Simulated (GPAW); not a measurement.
# Cost against accuracy in the optics of CdTe

Settings are changed, step by step, from a base run on CdTe. The cell comes from an older database entry, whose edges can differ from later determinations, mostly by under a per cent.

Method: DFT, PBE, plane-wave PAW (GPAW data sets), scalar-relativistic, RPA, optical limit, in GPAW 26.7.0.

The database entry behind the starting cell differs from later determinations by our own check (an axis about 1.1 % short against later determinations), so it need not match the best structure at ambient conditions.

### Step 1. The structure

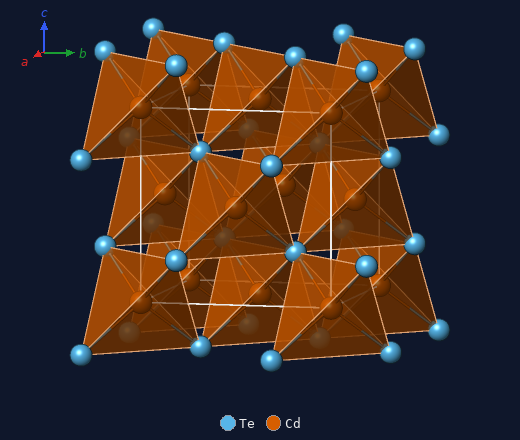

Start, viewed slightly off an axis; tellurium blue, cadmium orange. This picture shows the conventional cell, with its axes. Some periodic images of atoms are drawn too.

As a file:

```
Te Cd
1.0
     0.00000    3.20500    3.20500
     3.20500    0.00000    3.20500
     3.20500    3.20500    0.00000
Te Cd
1 1
Direct
  0.75000 0.75000 0.75000
  0.00000 0.00000 0.00000
```

### Step 2. Bands for the response

At the fixed density, many empty bands are solved on the mesh of the response, since the spectrum sums over them.

This step: DFT, PBE, plane-wave PAW (GPAW data sets), scalar-relativistic, bands at fixed density (GPAW 26.7.0).

Input file nscf.py:

```python
from ase.dft.bandgap import bandgap
from gpaw import GPAW, FermiDirac

calc = GPAW('gs.gpw').fixed_density(kpts={'size': (11, 11, 11), 'gamma': True}, nbands=52, convergence={'bands': 46},
                                    occupations=FermiDirac(0.001), txt='nscf.txt')
print('gap (eV)', bandgap(calc, output=None)[0])
print('direct gap (eV)', bandgap(calc, direct=True, output=None)[0])
print('top band over the Fermi level (eV)', min(calc.get_eigenvalues(kpt=k)[45] for k in range(len(calc.get_ibz_k_points()))) - calc.get_fermi_level())
calc.write('full.gpw', mode='all')
```

Started as:

```console
$ OMP_NUM_THREADS=1 python nscf.py
```

Numbers of over 12 decimals in the logs are rounded to 6 here.

What it wrote:

```text
Diagonalizing LCAO Hamiltonian
Converting LCAO to pw mode
convergence criteria:
- Maximum integral of absolute [eigenst]ate change: 4e-08 eV^2 / valence electron
maximum number of iterations: 150

SCF iterations
|iter     |      energy | eigst |  dens |
|iter:   1||             | +3.87 |       |
|iter:   2||             | +2.49 |       |
|iter:   3||             | +1.52 |       |
[...]
|iter:  13||             | -6.70 |       |
|iter:  14||             | -7.26 |       |
|iter:  15||             | -7.65c|       |
SCF steps: 15
  __  _  _
 | _ |_)|_||  |
 |__||  | ||/\| - 26.7.0

Versions:
  Python: 3.12.14
  ASE:    3.29.0
  Numpy:  2.5.5
  Scipy:  1.18.1
  Libxc:  7.0.0

Input parameters:
  mode=PW(ecut=550.0),
  convergence={'bands': 46},
  gpts=array([25, 25, 25]),
  kpts=MonkhorstPack(size=(11, 11, 11), gamma=True),
  maxiter=150,
  nbands=52,
  occupations=Occupations(name='fermi-dirac', width=0.001, fixmagmom=False),
  parallel={},
  xc=XC(name='PBE')

--- standard output ---
gap (eV) 0.871307
direct gap (eV) 0.871307
top band over the Fermi level (eV) 32.720576
```

Run time: 2.3 min. Hardware: 1 thread of Arm Neoverse V1, shared host; peak memory 0.26 GiB.

Numbers from this step:

```
gap on the k-mesh      : 0.8713 eV
direct gap on the mesh : 0.8713 eV
```

### Step 3. Dielectric function, RPA

Transitions between filled and empty bands, summed over the zone, give the optical response, so mesh, band count and broadening shape it.

The induced potential is part of this response.

This step: DFT, PBE, plane-wave PAW (GPAW data sets), scalar-relativistic, RPA, optical limit (GPAW 26.7.0).

Input file df.py:

```python
from gpaw.response.df import DielectricFunction

df = DielectricFunction('full.gpw', frequencies={'type': 'nonlinear', 'domega0': 0.03, 'omega2': 8},
                        ecut=70,
                        eta=0.12,
                        nbands=46,
                        txt='df.txt')
for direction in ['x']:
    df.get_dielectric_function(xc='RPA', direction=direction, filename=f'df_{direction}.csv')
```

Started as:

```console
$ OMP_NUM_THREADS=1 python df.py
```

What it wrote:

```text
Using integrator: PointIntegrator
NonLinearFrequencyDescriptor(from 0.000 to 47.253 eV, 458 points)
Nonperiodic BCs:  [False False False]
Using integrator: PointIntegrator
NonLinearFrequencyDescriptor(from 0.000 to 47.253 eV, 458 points)
Nonperiodic BCs:  [False False False]

Calculating chi0 body with:
    Ground state adapter containing:
    Number of spins: 1
    Number of kpoints: 1331
    Number of irreducible kpoints: 56
    Number of completely occupied states: 9
    Number of partially occupied states: 9

    Linear response parametrization:
    q_c: [0.0, 0.0, 0.0]
[...]
Calculating chi0 optical extensions with:
    Ground state adapter containing:
    Number of spins: 1
    Number of kpoints: 1331
    Number of irreducible kpoints: 56
    Number of completely occupied states: 9
    Number of partially occupied states: 9

    Linear response parametrization:
    Number of frequency points: 458
    Planewave cutoff: 70.0
    Number of bands: 46
    Number of planewaves: 89
    Broadening (eta): 0.12
Integrating chi0 head and wings.

Symmetries of q_c:
    Direct symmetries (Uq -> q): 24
    Indirect symmetries (TUq -> q): 24
In total 48 allowed symmetries.

56 groups of equivalent kpoints. 95.792637% reduction.

Integral kind: spectral function wings
```

The job ended after 16 s (1 thread; peak memory 0.4 GiB).

This step gave:

```
electronic dielectric constant ε∞, mean over x, y and z (by symmetry where fewer were run) : 8.175
```

The Im ε, E ∥ x has structure finer than the step of the table below, so its rows give means over 1 eV, whole bins alone (the curve runs from 0 to 14.0 eV). Peaks (eV: height): 2.7: 8.06, 3.2: 8.83, 4.6: 12.6, 5.1: 10.6, 6.3: 6.66.

Sum at mesh points, not converged in k; values under the direct gap are tails of Lorentzian lines. The Im ε, E ∥ x by photon energy; means over each step:

```csv
photon energy (eV),"Im ε, E ∥ x"
1,1.09
2,2.77
3,6.73
4,7.20
5,9.30
6,5.91
7,3.92
8,2.34
9,1.52
10,1.16
11,0.911
12,0.792
13,0.690
```

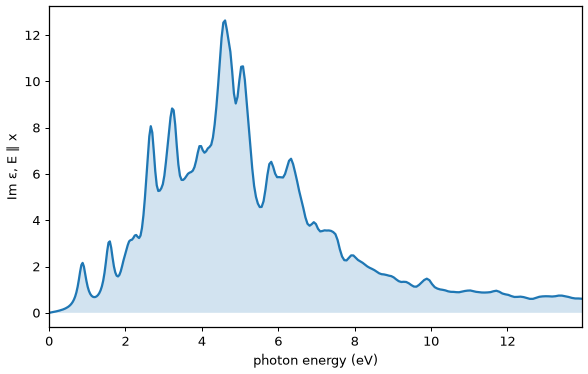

Im ε, E ∥ x against photon energy.

### Step 4. Scissors of 0.25 eV

The gap is opened by hand; the transitions move up and the static response falls.

df.py: that of step 3 with these lines changed.

```diff
@@ -6,2 +6,3 @@
                         nbands=46,
+                        eshift=0.25,
                         txt='df.txt')
```

Started as:

```console
$ OMP_NUM_THREADS=1 python df.py
```

What it wrote:

```text
Using integrator: PointIntegrator
NonLinearFrequencyDescriptor(from 0.000 to 47.253 eV, 458 points)
Nonperiodic BCs:  [False False False]
Using integrator: PointIntegrator
NonLinearFrequencyDescriptor(from 0.000 to 47.253 eV, 458 points)
Nonperiodic BCs:  [False False False]

Calculating chi0 body with:
    Ground state adapter containing:
    Number of spins: 1
    Number of kpoints: 1331
    Number of irreducible kpoints: 56
    Number of completely occupied states: 9
    Number of partially occupied states: 9

    Linear response parametrization:
    q_c: [0.0, 0.0, 0.0]
[...]
Calculating chi0 optical extensions with:
    Ground state adapter containing:
    Number of spins: 1
    Number of kpoints: 1331
    Number of irreducible kpoints: 56
    Number of completely occupied states: 9
    Number of partially occupied states: 9

    Linear response parametrization:
    Number of frequency points: 458
    Planewave cutoff: 70.0
    Number of bands: 46
    Number of planewaves: 89
    Broadening (eta): 0.12
Integrating chi0 head and wings.

Symmetries of q_c:
    Direct symmetries (Uq -> q): 24
    Indirect symmetries (TUq -> q): 24
In total 48 allowed symmetries.

56 groups of equivalent kpoints. 95.792637% reduction.

Integral kind: spectral function wings
```

The job ended after 16 s (1 thread; peak memory 0.4 GiB).

Numbers from this step:

| Quantity | Value |
| --- | --- |
| electronic dielectric constant ε∞, mean over x, y and z (by symmetry where fewer were run) | 7.654 |

The Im ε has structure finer than the step of the table below, so its rows give means over 0.5 eV, whole bins alone (the curve runs from 0 to 14.0 eV). Peaks (eV: height): base run 2.66: 8.06, 3.22: 8.83, 4.61: 12.6, 5.08: 10.6, 6.33: 6.66; scissors of 0.25 eV 2.90: 8.03, 3.47: 8.83, 4.84: 12.7, 5.32: 10.7, 6.55: 6.68.

The runs together. Im ε against photon energy; means over each step:

```csv
photon energy (eV),base run,scissors of 0.25 eV
0.5,0.360,0.136
1.0,1.27,1.16
1.5,1.89,1.05
2.0,2.49,2.22
2.5,5.25,3.33
3.0,6.56,6.28
3.5,6.43,7.22
4.0,6.90,6.35
4.5,10.6,8.08
5.0,9.71,11.0
5.5,5.41,7.67
6.0,6.09,5.68
6.5,5.52,6.16
7.0,3.71,4.31
7.5,3.13,3.56
8.0,2.32,2.58
8.5,1.86,2.12
9.0,1.52,1.69
9.5,1.24,1.36
10.0,1.26,1.30
10.5,0.932,1.04
11.0,0.932,0.923
11.5,0.901,0.909
12.0,0.783,0.888
12.5,0.650,0.705
13.0,0.704,0.660
13.5,0.703,0.726
```

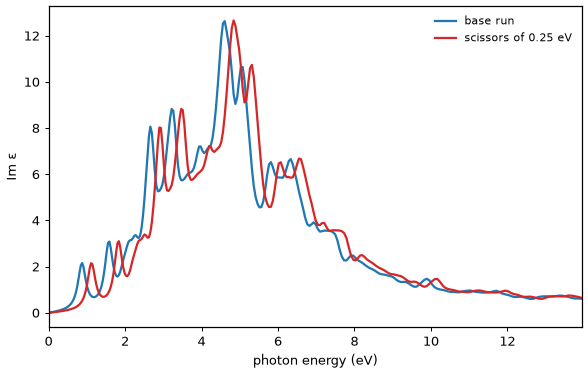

Im ε, plotted against photon energy.

ε∞ goes from 8.17 to 7.65, at about the same cost with the bands' step included (this step alone took 16 s, against 16 s).

### Step 5. Scissors of 0.5 eV

A scissors shift moves all empty bands up rigidly, as a cheap stand-in for the quasiparticle correction.

df.py: that of step 4 with these lines changed.

```diff
@@ -6,3 +6,3 @@
                         nbands=46,
-                        eshift=0.25,
+                        eshift=0.5,
                         txt='df.txt')
```

Started as:

```console
$ OMP_NUM_THREADS=1 python df.py
```

What it wrote:

```text
Using integrator: PointIntegrator
NonLinearFrequencyDescriptor(from 0.000 to 47.253 eV, 458 points)
Nonperiodic BCs:  [False False False]
Using integrator: PointIntegrator
NonLinearFrequencyDescriptor(from 0.000 to 47.253 eV, 458 points)
Nonperiodic BCs:  [False False False]

Calculating chi0 body with:
    Ground state adapter containing:
    Number of spins: 1
    Number of kpoints: 1331
    Number of irreducible kpoints: 56
    Number of completely occupied states: 9
    Number of partially occupied states: 9

    Linear response parametrization:
    q_c: [0.0, 0.0, 0.0]
[...]
Calculating chi0 optical extensions with:
    Ground state adapter containing:
    Number of spins: 1
    Number of kpoints: 1331
    Number of irreducible kpoints: 56
    Number of completely occupied states: 9
    Number of partially occupied states: 9

    Linear response parametrization:
    Number of frequency points: 458
    Planewave cutoff: 70.0
    Number of bands: 46
    Number of planewaves: 89
    Broadening (eta): 0.12
Integrating chi0 head and wings.

Symmetries of q_c:
    Direct symmetries (Uq -> q): 24
    Indirect symmetries (TUq -> q): 24
In total 48 allowed symmetries.

56 groups of equivalent kpoints. 95.792637% reduction.

Integral kind: spectral function wings
```

Run time: 16 s. Hardware: 1 thread; peak memory 0.4 GiB.

Numbers from this step:

```
electronic dielectric constant ε∞, mean over x, y and z (by symmetry where fewer were run) : 7.231
main peak of Im epsilon, first axis                                                        : 5.096 eV
```

The Im ε has structure finer than the step of the table below, so its rows give means over 1 eV, whole bins alone (the curve runs from 0 to 14.0 eV). Peaks (eV: height): base run 2.7: 8.06, 3.2: 8.83, 4.6: 12.6, 5.1: 10.6, 6.3: 6.66; scissors of 0.5 eV 3.2: 8.07, 3.7: 8.86, 5.1: 12.7, 5.6: 10.8, 6.8: 6.72.

The runs together. The Im ε by photon energy; means over each step:

```csv
photon energy (eV),base run,scissors of 0.5 eV
1,1.09,0.665
2,2.77,1.65
3,6.73,4.81
4,7.20,6.80
5,9.30,9.54
6,5.91,6.69
7,3.92,5.25
8,2.34,3.08
9,1.52,1.91
10,1.16,1.34
11,0.911,0.988
12,0.792,0.904
13,0.690,0.686
```

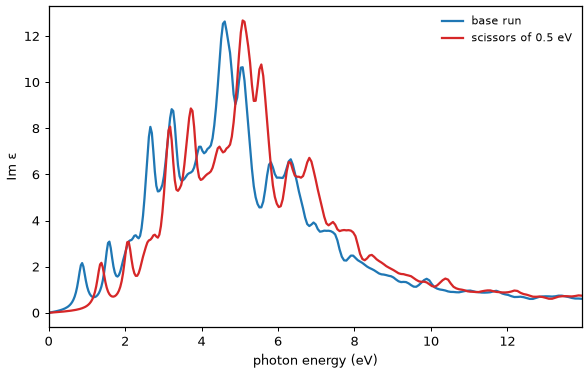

Im ε, plotted against photon energy.

ε∞ goes from 8.17 to 7.23, at about the same cost with the bands' step included (this step alone took 16 s, against 16 s).

### Step 6. Scissors of 0.75 eV

df.py: that of step 5 with these lines changed.

```diff
@@ -6,3 +6,3 @@
                         nbands=46,
-                        eshift=0.5,
+                        eshift=0.75,
                         txt='df.txt')
```

Started as:

```console
$ OMP_NUM_THREADS=1 python df.py
```

What it wrote:

```text
Using integrator: PointIntegrator
NonLinearFrequencyDescriptor(from 0.000 to 47.253 eV, 458 points)
Nonperiodic BCs:  [False False False]
Using integrator: PointIntegrator
NonLinearFrequencyDescriptor(from 0.000 to 47.253 eV, 458 points)
Nonperiodic BCs:  [False False False]

Calculating chi0 body with:
    Ground state adapter containing:
    Number of spins: 1
    Number of kpoints: 1331
    Number of irreducible kpoints: 56
    Number of completely occupied states: 9
    Number of partially occupied states: 9

    Linear response parametrization:
    q_c: [0.0, 0.0, 0.0]
[...]
Calculating chi0 optical extensions with:
    Ground state adapter containing:
    Number of spins: 1
    Number of kpoints: 1331
    Number of irreducible kpoints: 56
    Number of completely occupied states: 9
    Number of partially occupied states: 9

    Linear response parametrization:
    Number of frequency points: 458
    Planewave cutoff: 70.0
    Number of bands: 46
    Number of planewaves: 89
    Broadening (eta): 0.12
Integrating chi0 head and wings.

Symmetries of q_c:
    Direct symmetries (Uq -> q): 24
    Indirect symmetries (TUq -> q): 24
In total 48 allowed symmetries.

56 groups of equivalent kpoints. 95.792637% reduction.

Integral kind: spectral function wings
```

Elapsed: 16 s, on 1 thread; peak memory 0.4 GiB.

This step gave:

* electronic dielectric constant ε∞, mean over x, y and z (by symmetry where fewer were run): 6.875
* main peak of Im epsilon, first axis: 5.347 eV

The Im ε has structure finer than the step of the table below, so its rows give means over 1 eV, whole bins alone (the curve runs from 0 to 14.0 eV). Peaks (eV: height): base run 2.7: 8.06, 3.2: 8.83, 4.6: 12.6, 5.1: 10.6, 6.3: 6.66; scissors of 0.75 eV 2.3: 3.14, 3.4: 8.08, 4.0: 8.90, 5.4: 12.7, 5.8: 10.8, 7.1: 6.69.

The runs together. Table of Im ε by photon energy; means over each step:

```csv
photon energy (eV),base run,scissors of 0.75 eV
1,1.09,0.254
2,2.77,1.61
3,6.73,3.90
4,7.20,6.53
5,9.30,8.78
6,5.91,7.61
7,3.92,5.86
8,2.34,3.46
9,1.52,2.12
10,1.16,1.40
11,0.911,1.11
12,0.792,0.931
13,0.690,0.728
```

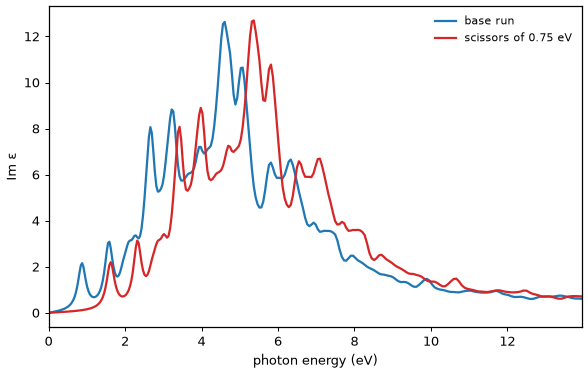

Im ε against photon energy.

ε∞ goes from 8.17 to 6.88, at about the same cost with the bands' step included (this step alone took 16 s, against 16 s).

### Step 7. Scissors of 1 eV

df.py: that of step 6 with these lines changed.

```diff
@@ -6,3 +6,3 @@
                         nbands=46,
-                        eshift=0.75,
+                        eshift=1,
                         txt='df.txt')
```

Started as:

```console
$ OMP_NUM_THREADS=1 python df.py
```

What it wrote:

```text
Using integrator: PointIntegrator
NonLinearFrequencyDescriptor(from 0.000 to 47.253 eV, 458 points)
Nonperiodic BCs:  [False False False]
Using integrator: PointIntegrator
NonLinearFrequencyDescriptor(from 0.000 to 47.253 eV, 458 points)
Nonperiodic BCs:  [False False False]

Calculating chi0 body with:
    Ground state adapter containing:
    Number of spins: 1
    Number of kpoints: 1331
    Number of irreducible kpoints: 56
    Number of completely occupied states: 9
    Number of partially occupied states: 9

    Linear response parametrization:
    q_c: [0.0, 0.0, 0.0]
[...]
Calculating chi0 optical extensions with:
    Ground state adapter containing:
    Number of spins: 1
    Number of kpoints: 1331
    Number of irreducible kpoints: 56
    Number of completely occupied states: 9
    Number of partially occupied states: 9

    Linear response parametrization:
    Number of frequency points: 458
    Planewave cutoff: 70.0
    Number of bands: 46
    Number of planewaves: 89
    Broadening (eta): 0.12
Integrating chi0 head and wings.

Symmetries of q_c:
    Direct symmetries (Uq -> q): 24
    Indirect symmetries (TUq -> q): 24
In total 48 allowed symmetries.

56 groups of equivalent kpoints. 95.792637% reduction.

Integral kind: spectral function wings
```

It took 16 s on 1 thread; peak memory 0.4 GiB.

Numbers from this step:

```
electronic dielectric constant ε∞, mean over x, y and z (by symmetry where fewer were run) : 6.567
main peak of Im epsilon, first axis                                                        : 5.598 eV
```

The Im ε has structure finer than the step of the table below, so its rows give means over 1 eV, whole bins alone (the curve runs from 0 to 14.0 eV). Peaks (eV: height): base run 2.7: 8.06, 3.2: 8.83, 4.6: 12.6, 5.1: 10.6, 6.3: 6.66; scissors of 1 eV 3.7: 8.07, 4.2: 8.85, 5.6: 12.7, 6.1: 10.8, 7.3: 6.75.

The runs together. Im ε against photon energy; means over each step:

```csv
photon energy (eV),base run,scissors of 1 eV
1,1.09,0.122
2,2.77,1.13
3,6.73,2.80
4,7.20,6.77
5,9.30,7.25
6,5.91,9.37
7,3.92,5.97
8,2.34,3.98
9,1.52,2.38
10,1.16,1.55
11,0.911,1.19
12,0.792,0.930
13,0.690,0.809
```

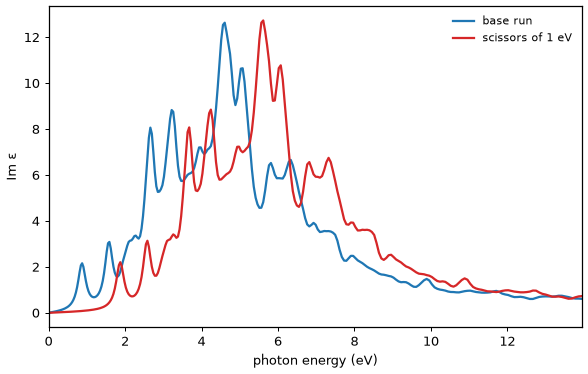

Im ε, plotted against photon energy.

ε∞ goes from 8.17 to 6.57, at about the same cost with the bands' step included (this step alone took 16 s, against 16 s).

### Step 8. Scissors of 1.5 eV

df.py: that of step 7 with these lines changed.

```diff
@@ -6,3 +6,3 @@
                         nbands=46,
-                        eshift=1,
+                        eshift=1.5,
                         txt='df.txt')
```

Started as:

```console
$ OMP_NUM_THREADS=1 python df.py
```

What it wrote:

```text
Using integrator: PointIntegrator
NonLinearFrequencyDescriptor(from 0.000 to 47.253 eV, 458 points)
Nonperiodic BCs:  [False False False]
Using integrator: PointIntegrator
NonLinearFrequencyDescriptor(from 0.000 to 47.253 eV, 458 points)
Nonperiodic BCs:  [False False False]

Calculating chi0 body with:
    Ground state adapter containing:
    Number of spins: 1
    Number of kpoints: 1331
    Number of irreducible kpoints: 56
    Number of completely occupied states: 9
    Number of partially occupied states: 9

    Linear response parametrization:
    q_c: [0.0, 0.0, 0.0]
[...]
Calculating chi0 optical extensions with:
    Ground state adapter containing:
    Number of spins: 1
    Number of kpoints: 1331
    Number of irreducible kpoints: 56
    Number of completely occupied states: 9
    Number of partially occupied states: 9

    Linear response parametrization:
    Number of frequency points: 458
    Planewave cutoff: 70.0
    Number of bands: 46
    Number of planewaves: 89
    Broadening (eta): 0.12
Integrating chi0 head and wings.

Symmetries of q_c:
    Direct symmetries (Uq -> q): 24
    Indirect symmetries (TUq -> q): 24
In total 48 allowed symmetries.

56 groups of equivalent kpoints. 95.792637% reduction.

Integral kind: spectral function wings
```

Wall time 16 s (1 thread); peak memory 0.4 GiB.

Numbers from this step:

| Item | Value |
| --- | --- |
| electronic dielectric constant ε∞, mean over x, y and z (by symmetry where fewer were run) | 6.057 |
| main peak of Im epsilon, first axis | 6.096 eV |

The Im ε has structure finer than the step of the table below, so its rows give means over 0.5 eV, whole bins alone (the curve runs from 0 to 14.0 eV). Peaks (eV: height): base run 2.66: 8.06, 3.22: 8.83, 4.61: 12.6, 5.08: 10.6, 6.33: 6.66; scissors of 1.5 eV 4.16: 8.09, 4.75: 8.86, 6.07: 12.7, 6.55: 10.8, 7.85: 6.73.

The runs together. Im ε against photon energy; means over each step:

```csv
photon energy (eV),base run,scissors of 1.5 eV
0.5,0.360,0.0257
1.0,1.27,0.0586
1.5,1.89,0.119
2.0,2.49,0.432
2.5,5.25,1.31
3.0,6.56,1.93
3.5,6.43,2.53
4.0,6.90,5.30
4.5,10.6,6.62
5.0,9.71,6.49
5.5,5.41,6.97
6.0,6.09,10.6
6.5,5.52,9.83
7.0,3.71,5.49
7.5,3.13,6.16
8.0,2.32,5.62
8.5,1.86,3.79
9.0,1.52,3.20
9.5,1.24,2.38
10.0,1.26,1.91
10.5,0.932,1.56
11.0,0.932,1.27
11.5,0.901,1.29
12.0,0.783,0.959
12.5,0.650,0.958
13.0,0.704,0.928
13.5,0.703,0.807
```

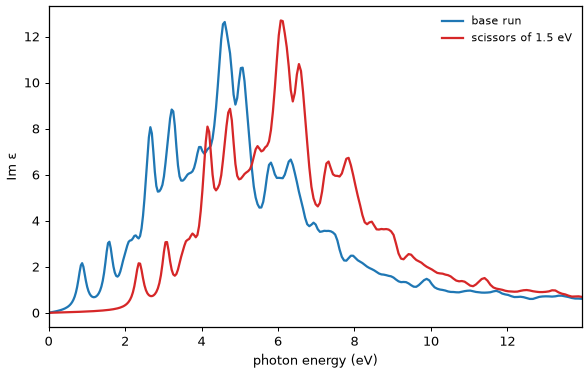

Im ε against photon energy.

ε∞ goes from 8.17 to 6.06, at about the same cost with the bands' step included (this step alone took 16 s, against 16 s).

### Step 9. Cost and result

Times include the step that made the bands; memory is that of the last step alone.

Times are for 1 thread of Arm Neoverse V1, shared host. The runs compared:

```csv
no.,run,"electronic dielectric constant ε∞, mean over x, y and z (by symmetry where fewer were run)",time,memory (GiB)
1,"dielectric function, RPA",8.175,2.5 min,0.4
2,scissors of 0.25 eV,7.654,2.5 min,0.4
3,scissors of 0.5 eV,7.231,2.5 min,0.4
4,scissors of 0.75 eV,6.875,2.5 min,0.4
5,scissors of 1 eV,6.567,2.5 min,0.4
6,scissors of 1.5 eV,6.057,2.5 min,0.4
```

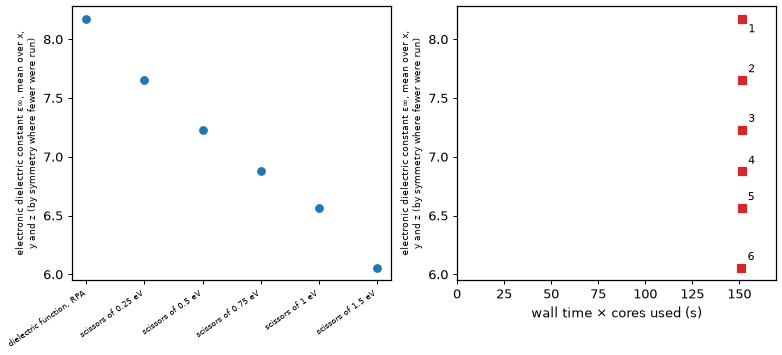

The series as plots; the last panel sets the first result against cost, with the runs numbered as in the table.

### Step 10. Outcome

| Property | Result |
| --- | --- |
| electronic dielectric constant ε∞, mean over x, y and z (by symmetry where fewer were run) (RPA) | 8.17 |

What this shows: ε∞ moves most in “scissors of 1.5 eV” (-26 %), “scissors of 1 eV” (-20 %) and “scissors of 0.75 eV” (-16 %). On the mesh the gap is 0.87 eV and the least direct gap 0.87 eV. Across the runs of step 9 the electronic dielectric constant ε∞, mean over x, y and z (by symmetry where fewer were run) runs from 6.06 (scissors of 1.5 eV) to 8.17 (dielectric function, RPA). Excitons and phonon-assisted transitions are missing; PBE gaps are as a rule too small, which pulls the onset down and ε∞ up. Spin-orbit coupling is left out although heavy atoms are present. In this version of GPAW the matrix elements of the optical limit are incomplete, which can lower ε − 1 by up to a tenth where first-row anions or d states rule, and shift it by more in d metals. In the base run the sum runs over mesh points 0.15 Å⁻¹ apart with no interpolation, so peaks are partly noise of the mesh; over so small a direct gap single mesh points weigh heavily, so ε∞, n and their changes from run to run can be far off.

[Machine, clock and banner lines and Python warnings are left out of the logs.]

[Logs are printed without paths, hosts, clocks, repeated set-up lines and the standing remarks that a program may print on its own settings, such as how far it seeks lower states.]

[Hosts, paths, dates, database ids (printed as entryN), source tags and the programs' standing remarks are cut or masked in the printed files.]
